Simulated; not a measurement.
Geometry relaxation, with input and output: Mo3N4

Mo3N4 (Pm-3m, 14 atoms in the cell), computed with DFT PBEsol, scalar-relativistic, plane waves, PAW, no spin polarisation.

The structure derives from an entry of the Crystallography Open Database. It belongs to a series of runs on one base structure; here: 6 of 6 W sites taken by Mo, cell and atoms relaxed.

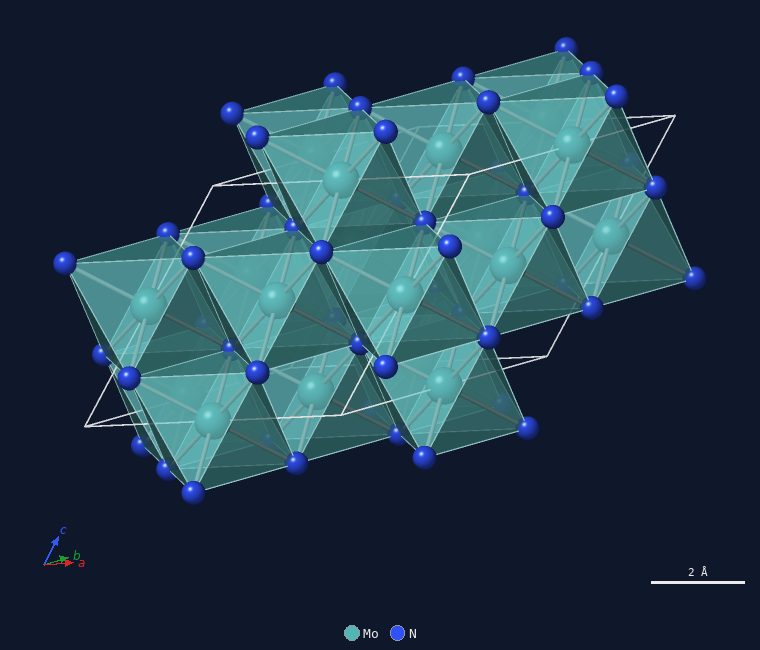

The structure as given in the input (polyhedral view of the cell of the calculation, seen at an oblique angle; polyhedra are completed across the faces of the cell). An atom can appear more than once, as a periodic image.

Summary:

| quantity | value |
| --- | --- |
| outcome | converged |
| space group (tolerance 0.01 Å) | Pm-3m (221) |
| electrons treated | 124 |
| free energy | −32416.9752 eV |
| Fermi energy | 17.917 eV |
| gap on the k-point mesh | none (metallic) |
| pressure | 0.00 GPa |
| final volume | 144.41 Å³ |
| largest force (length of the vector) at the end | under 0.001 eV/Å |
| final cell | a = 5.889 Å, b = 5.889 Å, c = 5.889 Å, α = 60.00°, β = 60.00°, γ = 60.00° |
| hardware | 2 threads of Arm Neoverse V1, 24 GiB of memory available, shared host |
| wall time | 27 s (CPU time 53 s) |
| peak memory | 0.59 GiB |

Input:
```yaml
crystal:
  lattice:
    - [-4.1641314207, 4.1641314207, 0.0]
    - [0.0, 4.1641314207, -4.1641314207]
    - [-4.1641314207, 0.0, -4.1641314207]
  atoms:
    - { symbol: Mo, position: [0.0, 0.5, 0.5] }
    - { symbol: Mo, position: [0.5, 0.0, 0.0] }
    - { symbol: Mo, position: [0.0, 0.5, 1.0] }
    - { symbol: Mo, position: [0.5, 0.0, 0.5] }
    - { symbol: Mo, position: [0.0, 0.0, 0.5] }
    - { symbol: Mo, position: [0.5, 0.5, 0.0] }
    - { symbol: "N", position: [0.75, 0.75, 0.75] }
    - { symbol: "N", position: [0.25, 0.25, 0.25] }
    - { symbol: "N", position: [0.25, 0.75, 0.25] }
    - { symbol: "N", position: [0.75, 0.25, 0.75] }
    - { symbol: "N", position: [0.75, 0.75, 0.25] }
    - { symbol: "N", position: [0.25, 0.25, 0.75] }
    - { symbol: "N", position: [0.25, 0.75, 0.75] }
    - { symbol: "N", position: [0.75, 0.25, 0.25] }
basis:
  ecutwfc: 420
kpoints:
  mp_grid: { grid: [8, 8, 8] }
hamiltonian:
  xc: pbesol
scf:
  occupations: { method: gaussian, width: 0.1 }
output:
  forces: true
  stress: true
  eigenvalues: true
relax:
  adjacent_minimum: "off"
  f_tol: 0.015
  max_steps: 60
  cell: { stress_tol: 0.15 }
```

Run as:
```bash
dft run input.yaml --threads 2 --pin off --max-ram 5120MiB --backend cpu --events-out ev --progress --plain --runs-dir out
```

Log:
```
Engine: dft, aarch64-unknown-linux-gnu
Pseudopotentials: kind: paw
Pseudopotential: Mo, paw, valence charge 14, recommended cutoff 420 eV (normal), Mo.paw
Pseudopotential: N, paw, valence charge 5, recommended cutoff 420 eV (normal), N.paw
Functional definition: PBEsol
  exchange = pbesol_x
  correlation = pbesol_c
Crystal: 14 atoms, lattice volume = 144.412 Å³
Basis set: ecut = 420 eV, 2741 PW (Γ), exchange–correlation on 80×80×80 points (8 copies of the dense FFT grid, shifted against one another)
Bands: 76, of which v1, the nominal top of the filled ones, is band 62 counted from 1 (61 counted from 0)
Symmetry: 96 space group operations
Space group: Pm-3m (ITA 221), of the structure as read, at distance tolerance 5.2e-5 Å
k-points: 29 of 512
Non-local potential: Mo, projectors of the file, l = 0: 3, l = 1: 2, l = 2: 2, l = 3: 1
Non-local potential: N, projectors of the file, l = 0: 2, l = 1: 2, l = 2: 1
PAW form: soft (Blöchl's): semilocal exchange-correlation on the pseudo side does not see the compensation charge
PAW frozen core: Mo, regenerated for the run's functional, and the local potential with it (the file was generated under x = pbe(κ = 0.804, μ = 0.2195149727645171), c = pbe(β = 0.06672455060314922))
PAW frozen core: N, regenerated for the run's functional, and the local potential with it (the file was generated under x = pbe(κ = 0.804, μ = 0.2195149727645171), c = pbe(β = 0.06672455060314922))
PAW one-centre angular grid: Mo, 590 points (default); XC on 64 Gauss nodes
PAW one-centre angular grid: N, 110 points (default); XC on 64 Gauss nodes
Initial density: superposition of atomic densities (neutral atoms: chi_scale 0, normalization atom), corrected by the library's trained network
Initial wavefunctions: pseudopotential atomic-orbital guess
Functional: x = pbesol(κ = 0.804, μ = 0.12345679012345678), c = pbesol(β = 0.046)
SCF iter   1: F=—  HF=-32417.045624 eV  |F-HF|=—  |Δ(HF+E_count)|=         —  Δρ=1.59e-2  dr2=3.86e-1  ethr=1.77e-3  ⟨swp⟩=7.0  Hψ=8247  notcnv=0
preconditioner: auto → LDOS  [metal: Δε(μ)=0.022 eV  Ē_g=8.383 eV  σ=0.100 eV  W_gap=0.13  n_scr=58 (ndim 8)  ℏωp=26.9 eV  f_vac=0.017  D(μ)=8.61/eV (n_scr^D=64)  β→1.0]
SCF iter   2: F=—  HF=-32417.005908 eV  |F-HF|=—  |Δ(HF+E_count)|=   3.97e-2  Δρ=1.09e-2  dr2=1.50e-1  ethr=3.11e-4  ⟨swp⟩=2.0  Hψ=3795  notcnv=0  defer=168
SCF iter   3: F=—  HF=-32416.975205 eV  |F-HF|=—  |Δ(HF+E_count)|=   3.07e-2  Δρ=5.69e-4  dr2=2.59e-4  ethr=1.21e-4  ⟨swp⟩=2.0  Hψ=3163  notcnv=0  defer=168
SCF iter   4: F=—  HF=-32416.975196 eV  |F-HF|=—  |Δ(HF+E_count)|=   8.93e-6  Δρ=9.22e-5  dr2=9.79e-6  ethr=2.09e-7  ⟨swp⟩=2.3  Hψ=3265  notcnv=0  defer=168
SCF iter   5: F=—  HF=-32416.975161 eV  |F-HF|=—  |Δ(HF+E_count)|=   3.59e-5  Δρ=1.91e-5  dr2=2.07e-7  ethr=7.90e-9  ⟨swp⟩=2.5  Hψ=3829  notcnv=0  defer=142
SCF iter   6: F=-32416.975161 eV  HF=-32416.975161 eV  |F-HF|=2.58e-10  |Δ(HF+E_count)|=   1.48e-7  Δρ=2.56e-6  dr2=6.32e-9  ethr=8.06e-11  ⟨swp⟩=9.7  Hψ=9101  notcnv=0
SCF 1 converged in 6 iterations: F = -32416.975161 eV  dr2 = 6.32e-9
  greatest PAW one-centre occupation: 0.999 electrons in one spin orbital (limit 2), on the Mo atom at site 3 (counted from 0), in its partial waves of l = 0
relax step   1: F+E_penalty+E_count = -32416.97516067 eV  Δ(F+E_penalty+E_count) = +0.000e0 eV  max|allowed force component| = 1.279e-26 eV/Å  Δτ_max = 0.0000 Å  P = +0.000 GPa  Ω = 144.412 Å³  (6 SCF iters, dr2 threshold 1.00e-7 eV, accepted)
Initial density: handed on by an earlier stage of this run
Initial wavefunctions: pseudopotential atomic-orbital guess (no wavefunctions were taken with the density)
iter 1 solved again at ethr=1.45e-7 eV; its pass at ethr=3.10e-3 eV (dr2=1.80e-4 eV) is discarded
SCF iter   1: F=—  HF=-32416.975188 eV  |F-HF|=—  |Δ(HF+E_count)|=         —  Δρ=2.71e-6  dr2=7.92e-9  ethr=1.45e-7  ⟨swp⟩=4.0  Hψ=15340  notcnv=0
eigensolver tolerance schedule: the retry pair's looser diagonalisation over-reported the residual by 22738.93 of it (diagonalisation noise at an unbounded share of the residual, at the tolerance the schedule requests for it); recorded, not acted on — ethr = c·dr2/N_el stays at c = 1.0e-1
preconditioner: auto → LDOS  [metal: Δε(μ)=0.016 eV  Ē_g=8.416 eV  σ=0.100 eV  W_gap=0.09  n_scr=58 (ndim 8)  ℏωp=26.9 eV  f_vac=0.017  D(μ)=8.89/eV (n_scr^D=88)  β→1.0]
SCF iter   2: F=—  HF=-32416.975161 eV  |F-HF|=—  |Δ(HF+E_count)|=   2.77e-5  Δρ=1.32e-6  dr2=1.27e-9  ethr=6.38e-12  ⟨swp⟩=3.6  Hψ=6091  notcnv=0
SCF iter   3: F=-32416.975161 eV  HF=-32416.975161 eV  |F-HF|=1.46e-10  |Δ(HF+E_count)|=  2.62e-10  Δρ=4.04e-7  dr2=2.06e-10  ethr=1.02e-12  ⟨swp⟩=7.0  Hψ=8070  notcnv=0
SCF 2 converged in 3 iterations: F = -32416.975161 eV  dr2 = 2.06e-10
relax step   2: F+E_penalty+E_count = -32416.97516067 eV  Δ(F+E_penalty+E_count) = -1.972e-9 eV  max|allowed force component| = 1.963e-27 eV/Å  Δτ_max = 0.0000 Å  P = +0.000 GPa  Ω = 144.412 Å³  stress off target by 3.22e-4 GPa  SCF on the basis re-selected at this cell (its energy is not comparable with the rows above)  (3 SCF iters)
```

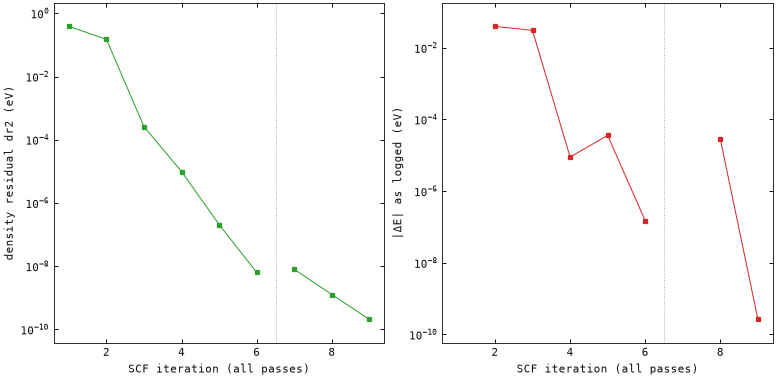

Convergence of the self-consistent field: density residual dr2 and size of the energy change against the SCF iteration. The dotted lines part the SCF passes of the relaxation: geometry steps, rejected trials and re-solves on a re-selected basis. The passes take 6 and 3 iterations.

```
basis re-selected at this cell: Δ(F+E_penalty+E_count) = -1.972e-9 eV, ΔP = -0.000 GPa vs the last step (what re-selecting the basis moved, of the pressure what is left beyond the Pulay correction that the steps carried, after the strain that the cell walked since its last selection, with what the two solves' SCF thresholds leave and, on support functions, any second-order correction that the steps lacked; it is no measure of the basis error at this ecutwfc). This SCF's stress stands 3.22e-4 GPa from its target on what of the cell is left free (relax.cell.stress_tol is 1.50e-1 GPa) and its largest allowed force component is 1.96e-27 eV/Å (relax.f_tol is 1.50e-2 eV/Å): within both
SCF converged after 3 iterations
Free energy (F): -32416.975161 eV
Harris-Foulkes:  -32416.975161 eV  (|F-HF|=1.46e-10)
Internal energy: -32416.930692 eV  (E = F + TS)
E sigma→0 (E₀):  -32416.952926 eV
Entropy (-TS):   -0.044468 eV (-3.176 meV/atom)
Fermi energy:    17.917231 eV
--- Per-component energies (eV) ---
  E_band       = -378.621077
  E_kinetic    = 3695.292649
  E_local      = -6946.116089  (includes V_loc(G=0)·N_el)
  E_nonlocal   = 1226.508441
  E_hartree    = 2322.410271
  E_xc         = -1572.350189
  E_vxc        = -1981.539242  (∫ρ·V_xc dr)
  E_paw        = -19837.990723  (= ΣΔE_a)
  E_vpaw       = -1017.589353  (= ΣTr[D̂ρ^β])
  E_aug_tail   = 0.001204  (compensation charges beyond the density's cutoff)
  E_ewald      = -11306.166841
  E_core_change = 1.480587  (= ΣΔE_core)
  E_smearing   = -0.044468  (= −TS)
  E_closure    = -0.000000  (closes the sum)
  Σ components = -32416.975161   (vs F -32416.975161, Δ=0.00e0)
--- Forces (eV/Å), atoms counted from 1 ---
  atom   1  Mo    -0.00000000    -0.00000000    -0.00000000
  atom   2  Mo    -0.00000000    -0.00000000    -0.00000000
  atom   3  Mo    -0.00000000    -0.00000000     0.00000000
  atom   4  Mo     0.00000000     0.00000000     0.00000000
  atom   5  Mo    -0.00000000    -0.00000000    -0.00000000
  atom   6  Mo    -0.00000000    -0.00000000     0.00000000
  atom   7  N     -0.00000000     0.00000000    -0.00000000
  atom   8  N      0.00000000     0.00000000     0.00000000
  atom   9  N     -0.00000000     0.00000000     0.00000000
  atom  10  N      0.00000000     0.00000000     0.00000000
  atom  11  N     -0.00000000     0.00000000     0.00000000
  atom  12  N     -0.00000000     0.00000000     0.00000000
  atom  13  N     -0.00000000     0.00000000     0.00000000
  atom  14  N     -0.00000000     0.00000000    -0.00000000
  max |Σ_I F_I| component: 5.72e-27 eV/Å
--- Stress (GPa, compression-positive) ---
        0.000322       0.000000      -0.000000
       -0.000000       0.000322       0.000000
       -0.000000      -0.000000       0.000322
  P = ⅓ Tr σ = 0.0003 GPa (0.003 kbar)
--- Band table (eV; the first three rows and the last of 29) ---
  k-point 0: bands = ["-44.4902", "-44.3839", "-44.3839", "-44.3839", "-44.3320", "-44.3320", "-19.4909", "-19.0117", "-19.0117", "-19.0117", "-18.8516", "-18.8516", "-18.8516", "-18.4431", "-18.4431", "-18.4431", "-18.4342", "-18.4342", "-18.3021", "-18.3021", "-18.3021", "-18.1794", "-18.1794", "-18.1794", "-0.4543", "1.4792", "2.1906", "2.4541", "2.4541", "4.0010", "4.0010", "4.0010", "8.3420", "8.3420", "8.3420", "9.8275", "10.6661", "10.6661", "10.6661", "10.9783", "10.9783", "10.9783", "12.2527", "12.2527", "12.2527", "12.8951", "12.8951", "12.8951", "14.3222", "14.3222", "14.3222", "15.1718", "15.1718", "15.1718", "15.4655", "15.4655", "16.3422", "16.3422", "16.3422", "17.0341", "17.0341", "17.0341", "17.3940", "17.3940", "18.6591", "18.6591", "18.6591", "18.8162", "19.5579", "19.5579", "19.5579", "19.9163", "19.9163", "19.9163", "20.2769", "20.2769"]
  k-point 1: bands = ["-44.4862", "-44.3879", "-44.3819", "-44.3819", "-44.3340", "-44.3340", "-19.4652", "-19.0223", "-18.9896", "-18.9896", "-18.8406", "-18.8377", "-18.8377", "-18.4532", "-18.4532", "-18.4479", "-18.4479", "-18.4334", "-18.3334", "-18.3046", "-18.3046", "-18.1924", "-18.1924", "-18.1897", "-0.3686", "1.5543", "2.0618", "2.5019", "2.5019", "3.8643", "3.9236", "3.9236", "8.4699", "8.4699", "8.5202", "9.9503", "10.7618", "10.7618", "10.7736", "11.0833", "11.0833", "11.0894", "12.0775", "12.0775", "12.1245", "12.6749", "12.8406", "12.8406", "14.1547", "14.1547", "14.5429", "14.7972", "15.1059", "15.1059", "15.4036", "15.4036", "15.6779", "15.9822", "15.9822", "17.2457", "17.2457", "17.5503", "17.9876", "17.9876", "18.4377", "18.4377", "18.6970", "19.1875", "19.2143", "19.5183", "19.5183", "19.8968", "19.9078", "19.9078", "20.1731", "20.1731"]
  k-point 2: bands = ["-44.4748", "-44.3996", "-44.3763", "-44.3763", "-44.3397", "-44.3397", "-19.3941", "-19.0548", "-18.9274", "-18.9274", "-18.8060", "-18.7995", "-18.7995", "-18.4904", "-18.4904", "-18.4857", "-18.4857", "-18.4186", "-18.4054", "-18.3065", "-18.3065", "-18.2237", "-18.2237", "-18.2189", "-0.1211", "1.7163", "1.7736", "2.6410", "2.6410", "3.5095", "3.7164", "3.7164", "8.8376", "8.8376", "8.9934", "10.2894", "11.0266", "11.0266", "11.0917", "11.3932", "11.3932", "11.4183", "11.5785", "11.5785", "11.7213", "12.2478", "12.6517", "12.6517", "13.7039", "13.7039", "13.9928", "14.6059", "15.1077", "15.1077", "15.1151", "15.2534", "15.2534", "15.5928", "15.5928", "17.6890", "17.6890", "17.8228", "17.8228", "18.1595", "18.3561", "18.8075", "19.1071", "19.1071", "19.5062", "19.5062", "19.5871", "19.8646", "19.8646", "19.8819", "19.8819", "20.1019"]
  k-point 28: bands = ["-44.4220", "-44.4220", "-44.3845", "-44.3845", "-44.3471", "-44.3471", "-19.0727", "-19.0727", "-18.8508", "-18.8508", "-18.7573", "-18.7573", "-18.6345", "-18.6345", "-18.5256", "-18.5256", "-18.4987", "-18.4987", "-18.4152", "-18.4152", "-18.3874", "-18.3874", "-18.2737", "-18.2737", "0.8026", "0.8026", "2.5410", "2.5410", "2.8629", "2.8629", "3.5468", "3.5468", "9.3314", "9.3314", "10.0518", "10.0518", "10.9820", "10.9820", "11.2839", "11.2839", "11.3990", "11.3990", "11.5253", "11.5253", "12.2673", "12.2673", "12.7093", "12.7093", "12.9718", "12.9718", "13.1395", "13.1395", "13.6605", "13.6605", "15.9939", "15.9939", "16.3404", "16.3404", "17.4043", "17.4043", "17.9602", "17.9602", "18.1682", "18.1682", "18.2155", "18.2155", "18.4754", "18.4754", "19.4916", "19.4916", "19.7022", "19.7022", "19.7721", "19.7721", "19.7819", "19.7819"]
--- Relaxed structure (1 steps of the walk, 1 accepted, 1 SCFs on fresh bases) ---
  F+E_penalty+E_count = -32416.97516067 eV   max|allowed force component| = 1.963e-27 eV/Å   (the final SCF, on the basis selected at the relaxed cell)
  cell:  # Å, volume = 144.4120 Å³
    - [-4.1641314207, 4.1641314207, 0.0]
    - [0.0, 4.1641314207, -4.1641314207]
    - [-4.1641314207, 0.0, -4.1641314207]
  atoms:
    - { symbol: Mo, position: [0.0, 0.5, 0.5] }
    - { symbol: Mo, position: [0.5, 0.0, 0.0] }
    - { symbol: Mo, position: [0.0, 0.5, 1.0] }
    - { symbol: Mo, position: [0.5, 0.0, 0.5] }
    - { symbol: Mo, position: [0.0, 0.0, 0.5] }
    - { symbol: Mo, position: [0.5, 0.5, 0.0] }
    - { symbol: N, position: [0.75, 0.75, 0.75] }
    - { symbol: N, position: [0.25, 0.25, 0.25] }
    - { symbol: N, position: [0.25, 0.75, 0.25] }
    - { symbol: N, position: [0.75, 0.25, 0.75] }
    - { symbol: N, position: [0.75, 0.75, 0.25] }
    - { symbol: N, position: [0.25, 0.25, 0.75] }
    - { symbol: N, position: [0.25, 0.75, 0.75] }
    - { symbol: N, position: [0.75, 0.25, 0.25] }
```

Trajectory as extended XYZ (Å, eV, eV/Å), 2 frames, from step=1 to step=2:
```
14
Lattice="-4.1641 4.1641 0.0000 0.0000 4.1641 -4.1641 -4.1641 0.0000 -4.1641" Properties=species:S:1:pos:R:3:forces:R:3 step=1 energy=-32416.97516 pressure_GPa=0.00
Mo   -2.0821    2.0821   -4.1641    0.0000   0.0000   0.0000
Mo   -2.0821    2.0821    0.0000    0.0000   0.0000   0.0000
Mo   -4.1641    2.0821   -6.2462    0.0000   0.0000   0.0000
Mo   -4.1641    2.0821   -2.0821    0.0000   0.0000   0.0000
Mo   -2.0821    0.0000   -2.0821    0.0000   0.0000   0.0000
Mo   -2.0821    4.1641   -2.0821    0.0000   0.0000   0.0000
N    -6.2462    6.2462   -6.2462    0.0000   0.0000   0.0000
N    -2.0821    2.0821   -2.0821    0.0000   0.0000   0.0000
N    -2.0821    4.1641   -4.1641    0.0000   0.0000   0.0000
N    -6.2462    4.1641   -4.1641    0.0000   0.0000   0.0000
N    -4.1641    6.2462   -4.1641    0.0000   0.0000   0.0000
N    -4.1641    2.0821   -4.1641    0.0000   0.0000   0.0000
N    -4.1641    4.1641   -6.2462    0.0000   0.0000   0.0000
N    -4.1641    4.1641   -2.0821    0.0000   0.0000   0.0000
14
Lattice="-4.1641 4.1641 0.0000 0.0000 4.1641 -4.1641 -4.1641 0.0000 -4.1641" Properties=species:S:1:pos:R:3:forces:R:3 step=2 energy=-32416.97516 pressure_GPa=0.00
Mo   -2.0821    2.0821   -4.1641    0.0000   0.0000   0.0000
Mo   -2.0821    2.0821    0.0000    0.0000   0.0000   0.0000
Mo   -4.1641    2.0821   -6.2462    0.0000   0.0000   0.0000
Mo   -4.1641    2.0821   -2.0821    0.0000   0.0000   0.0000
Mo   -2.0821    0.0000   -2.0821    0.0000   0.0000   0.0000
Mo   -2.0821    4.1641   -2.0821    0.0000   0.0000   0.0000
N    -6.2462    6.2462   -6.2462    0.0000   0.0000   0.0000
N    -2.0821    2.0821   -2.0821    0.0000   0.0000   0.0000
N    -2.0821    4.1641   -4.1641    0.0000   0.0000   0.0000
N    -6.2462    4.1641   -4.1641    0.0000   0.0000   0.0000
N    -4.1641    6.2462   -4.1641    0.0000   0.0000   0.0000
N    -4.1641    2.0821   -4.1641    0.0000   0.0000   0.0000
N    -4.1641    4.1641   -6.2462    0.0000   0.0000   0.0000
N    -4.1641    4.1641   -2.0821    0.0000   0.0000   0.0000
```
